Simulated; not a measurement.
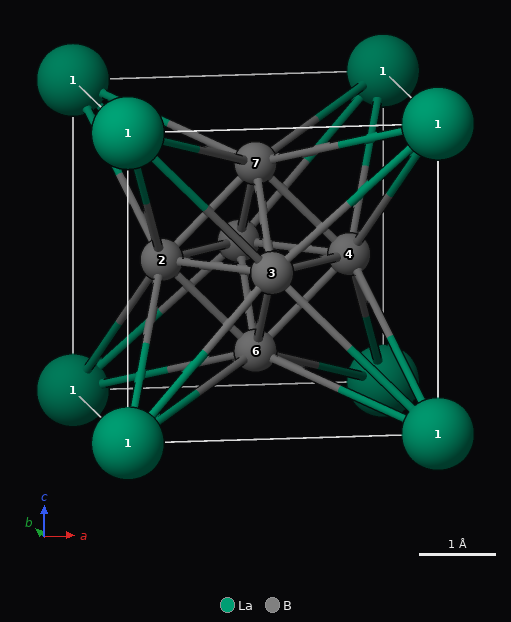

Fig. 1: The structure as given in the input (ball-and-stick view of the cell of the calculation, seen slightly off an axis; atoms are numbered from 1 in the order of the input).

# Run report: LaB6, single-point calculation

- system: LaB6 (Pm-3m, 7 atoms in the cell)
- method: DFT PBE, scalar-relativistic, plane waves, PAW; levels and slopes on a dense k mesh at the converged density, no spin polarisation

The structure derives from an entry of the Crystallography Open Database. Figures and captions count atoms from 1; the log counts them from 0 in places.

### Input file
```yaml
crystal:
  lattice:
    - [4.157, 0.0, 0.0]
    - [0.0, 4.157, 0.0]
    - [0.0, 0.0, 4.157]
  atoms:
    - { symbol: La, position: [0.0, 0.0, 0.0] }
    - { symbol: B, position: [0.1975, 0.5, 0.5] }
    - { symbol: B, position: [0.5, 0.1975, 0.5] }
    - { symbol: B, position: [0.8025, 0.5, 0.5] }
    - { symbol: B, position: [0.5, 0.8025, 0.5] }
    - { symbol: B, position: [0.5, 0.5, 0.1975] }
    - { symbol: B, position: [0.5, 0.5, 0.8025] }
basis:
  ecutwfc: 420
kpoints:
  mp_grid: { grid: [10, 10, 10] }
hamiltonian:
  xc: pbe
scf:
  occupations: { method: gaussian, width: 0.05 }
output:
  forces: true
  eigenvalues: true
  eigenstates:
    nscf_kmesh: { grid: [32, 32, 32] }
    top_band: c6
    de_dk: true
    localisation: true
  stress: true
checkpoint:
  write: ck
  compress: false
  write_wavefunctions: false
  write_every: 100000
```

Launched with:
```bash
dft run input.yaml --threads 2 --pin off --max-ram 5120MiB --backend cpu --events-out ev --progress --plain --runs-dir out
```

### Output
```
Engine: dft, aarch64-unknown-linux-gnu
Pseudopotentials: kind: paw
Pseudopotential: La, paw, valence charge 11, recommended cutoff 420 eV (normal), La.paw
Pseudopotential: B, paw, valence charge 3, recommended cutoff 420 eV (normal), B.paw
Functional definition: PBE
  parameter kappa = 0.804
  parameter beta = 0.06672455060314922
  exchange = pbe_x(kappa = kappa, mu = beta*pi^2/3)
  correlation = pbe_c(beta = beta)
Crystal: 7 atoms, lattice volume = 71.836 Å³
Basis set: ecut = 420 eV, 1365 PW (Γ), exchange–correlation on 60×60×60 points (8 copies of the dense FFT grid, shifted against one another)
Bands: 22, of which v1, the nominal top of the filled ones, is band 15 counted from 1 (14 counted from 0)
Symmetry: 48 space group operations
Space group: Pm-3m (ITA 221), of the structure as read, at distance tolerance 4.2e-5 Å
k-points: 56 of 1000
Non-local potential: La, projectors of the file, l = 0: 3, l = 1: 2, l = 2: 2, l = 3: 3
Non-local potential: B, projectors of the file, l = 0: 2, l = 1: 2, l = 2: 1
PAW form: soft (Blöchl's): semilocal exchange-correlation on the pseudo side does not see the compensation charge
PAW one-centre angular grid: La, 590 points (default); XC on 64 Gauss nodes
PAW one-centre angular grid: B, 110 points (default); XC on 64 Gauss nodes
Initial density: superposition of atomic densities (neutral atoms: chi_scale 0, normalization atom), corrected by the library's trained network
Initial wavefunctions: pseudopotential atomic-orbital guess
Functional: x = pbe(κ = 0.804, μ = 0.2195149727645171), c = pbe(β = 0.06672455060314922)
SCF iter   1: F=—  HF=-7189.488576 eV  |F-HF|=—  |Δ(HF+E_count)|=         —  Δρ=3.70e-3  dr2=1.07e-2  ethr=1.77e-3  ⟨swp⟩=5.0  Hψ=5748  notcnv=0
preconditioner: auto → Resta (q_TF=auto, 2.345 Å⁻¹)  ε∞=5.6  [insulator: Δε(μ)=0.108 eV  Ē_g=10.625 eV  σ=0.050 eV  W_gap=0.57  n_scr=18 (ndim 8)  ℏωp=22.8 eV  f_vac=0.000  D(μ)=1.17/eV (n_scr^D=6)  ε∞_Penn≈5.6]
SCF iter   2: F=—  HF=-7189.485281 eV  |F-HF|=—  |Δ(HF+E_count)|=   3.30e-3  Δρ=1.37e-3  dr2=1.11e-3  ethr=3.69e-5  ⟨swp⟩=2.6  Hψ=2850  notcnv=0  defer=73
SCF iter   3: F=—  HF=-7189.485090 eV  |F-HF|=—  |Δ(HF+E_count)|=   1.91e-4  Δρ=4.18e-4  dr2=1.07e-4  ethr=3.81e-6  ⟨swp⟩=2.0  Hψ=2301  notcnv=0  defer=73
SCF iter   4: F=—  HF=-7189.485098 eV  |F-HF|=—  |Δ(HF+E_count)|=   8.14e-6  Δρ=5.79e-5  dr2=2.34e-6  ethr=3.69e-7  ⟨swp⟩=2.6  Hψ=1910  notcnv=0  defer=73
SCF iter   5: F=—  HF=-7189.485117 eV  |F-HF|=—  |Δ(HF+E_count)|=   1.84e-5  Δρ=1.15e-5  dr2=1.04e-7  ethr=8.08e-9  ⟨swp⟩=2.1  Hψ=1676  notcnv=0  defer=73
SCF iter   6: F=—  HF=-7189.485117 eV  |F-HF|=—  |Δ(HF+E_count)|=   6.54e-8  Δρ=1.95e-6  dr2=2.68e-9  ethr=3.59e-10  ⟨swp⟩=2.9  Hψ=2017  notcnv=0  defer=73
SCF iter   7: F=—  HF=-7189.485117 eV  |F-HF|=—  |Δ(HF+E_count)|=   1.13e-9  Δρ=3.41e-7  dr2=8.86e-11  ethr=9.24e-12  ⟨swp⟩=2.0  Hψ=1873  notcnv=0  defer=73
SCF iter   8: F=-7189.485117 eV  HF=-7189.485117 eV  |F-HF|=0.00e0  |Δ(HF+E_count)|=  2.64e-11  Δρ=4.44e-8  dr2=1.32e-12  ethr=1.00e-12  ⟨swp⟩=10.7  Hψ=6432  notcnv=0
SCF 1 converged in 8 iterations: F = -7189.485117 eV  dr2 = 1.32e-12
  greatest PAW one-centre occupation: 0.970 electrons in one spin orbital (limit 2), on the La atom at site 0 (counted from 0), in its partial waves of l = 0
NSCF: frozen V_eff on 969 k-points
SCF converged after 8 iterations
Free energy (F): -7189.485117 eV
Harris-Foulkes:  -7189.485117 eV  (|F-HF|=0.00e0)
Internal energy: -7189.483684 eV  (E = F + TS)
E sigma→0 (E₀):  -7189.484400 eV
Entropy (-TS):   -0.001433 eV (-0.205 meV/atom)
Fermi energy:    12.085096 eV
--- Per-component energies (eV) ---
  E_band       = 48.300632
  E_kinetic    = 491.384223
  E_local      = -383.622996  (includes V_loc(G=0)·N_el)
  E_nonlocal   = 166.101774
  E_hartree    = 117.979306
  E_xc         = -334.854360
  E_vxc        = -380.001102  (∫ρ·V_xc dr)
  E_paw        = -5889.732736  (= ΣΔE_a)
  E_vpaw       = -81.519855  (= ΣTr[D̂ρ^β])
  E_aug_tail   = -0.000017  (compensation charges beyond the density's cutoff)
  E_ewald      = -1356.738879
  E_smearing   = -0.001433  (= −TS)
  E_closure    = 0.000000  (closes the sum)
  Σ components = -7189.485117   (vs F -7189.485117, Δ=0.00e0)
--- Forces (eV/Å), atoms counted from 1 ---
  atom   1  La    -0.00000000     0.00000000     0.00000000
  atom   2  B      0.60640371     0.00000000     0.00000000
  atom   3  B     -0.00000000     0.60640371    -0.00000000
  atom   4  B     -0.60640371    -0.00000000     0.00000000
  atom   5  B      0.00000000    -0.60640371     0.00000000
  atom   6  B      0.00000000    -0.00000000     0.60640371
  atom   7  B     -0.00000000     0.00000000    -0.60640371
  max |Σ_I F_I| component: 1.28e-16 eV/Å
--- Stress (GPa, compression-positive) ---
       -0.637266       0.000000       0.000000
        0.000000      -0.637266       0.000000
        0.000000       0.000000      -0.637266
  P = ⅓ Tr σ = -0.6373 GPa (-6.373 kbar)
--- Band table (eV; the first three rows and the last of 56) ---
  k-point 0: bands = ["-20.9330", "-4.6651", "-4.6651", "-4.6651", "-3.2834", "4.2519", "4.6479", "4.6479", "4.6479", "5.0595", "5.0595", "10.3399", "10.3399", "10.3399", "12.2514", "12.2514", "12.2514", "13.5868", "13.5868", "13.8875", "14.0624", "14.0624"]
  k-point 1: bands = ["-20.9307", "-4.7688", "-4.6575", "-4.6575", "-3.1718", "3.6340", "4.6430", "4.6430", "4.6694", "5.0985", "5.7972", "10.0265", "10.0265", "10.3726", "11.7745", "12.5982", "12.5982", "13.6116", "13.8290", "13.9006", "14.0744", "14.0744"]
  k-point 2: bands = ["-20.9246", "-4.9933", "-4.6374", "-4.6374", "-2.9184", "2.8184", "4.6278", "4.6278", "4.8406", "5.2069", "6.8270", "9.4892", "9.4892", "10.4616", "10.9815", "13.1510", "13.1510", "13.6386", "13.9440", "14.0283", "14.1104", "14.1104"]
  k-point 55: bands = ["-20.8627", "-4.9448", "-4.9448", "-4.9448", "-2.3763", "2.0892", "2.0892", "2.0892", "7.4139", "7.4139", "7.4139", "9.7236", "9.7236", "9.7236", "13.5714", "13.8030", "13.8030", "13.8030", "13.8284", "13.8284", "13.8284", "16.4554"]
--- Fermi surface from the table of eigenstates, both spin states counted (twice the sheets' area in a run without spin) ---
  How far the three rows differ hints at the mesh's error and does not bound it.
  reading                E - E_F (eV)   area (Å⁻²)  resistivity times mean free path along x, y, z (Ω·m²), under one mean free path over the surface
  by tetrahedra               -0.0154       18.323  1.6685e-15  1.6685e-15  1.6685e-15
  by the states' slopes       -0.0087       17.407  1.7562e-15  1.7562e-15  1.7562e-15
  on every second point       -0.0269       17.944  1.7037e-15  1.7037e-15  1.7037e-15
```

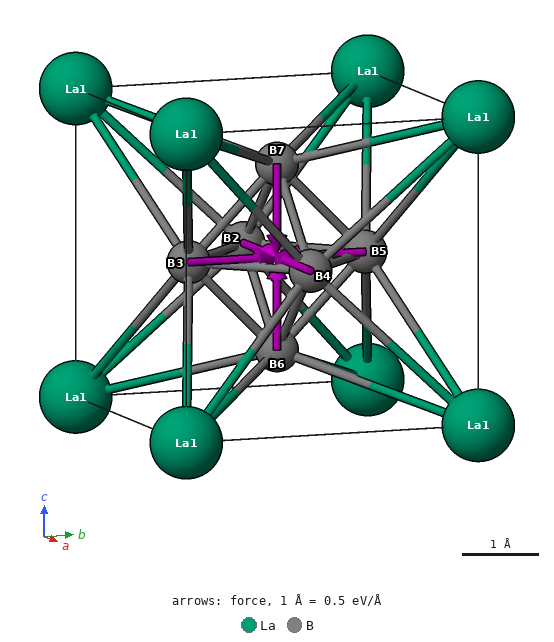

Fig. 2: Forces on the atoms as pink arrows (ball-and-stick view of the cell of the calculation, seen slightly off an axis; atoms are numbered from 1 in the order of the input). The largest act on all 6 B atoms (0.61 eV/Å). The geometry is not a stationary point of this energy.

### Summary

| quantity | value |
| --- | --- |
| outcome | converged |
| space group (tolerance 0.01 Å) | Pm-3m (221) |
| electrons treated | 29 |
| free energy | −7189.4851 eV |
| Fermi energy | 12.085 eV |
| pressure | −0.64 GPa |
| largest force (length of the vector) | 0.606 eV/Å |
| hardware | 2 threads of Arm Neoverse N1, 54 GiB of memory available, shared host |
| wall time | 63 s (CPU time 2.1 min) |
| peak memory | 0.89 GiB |
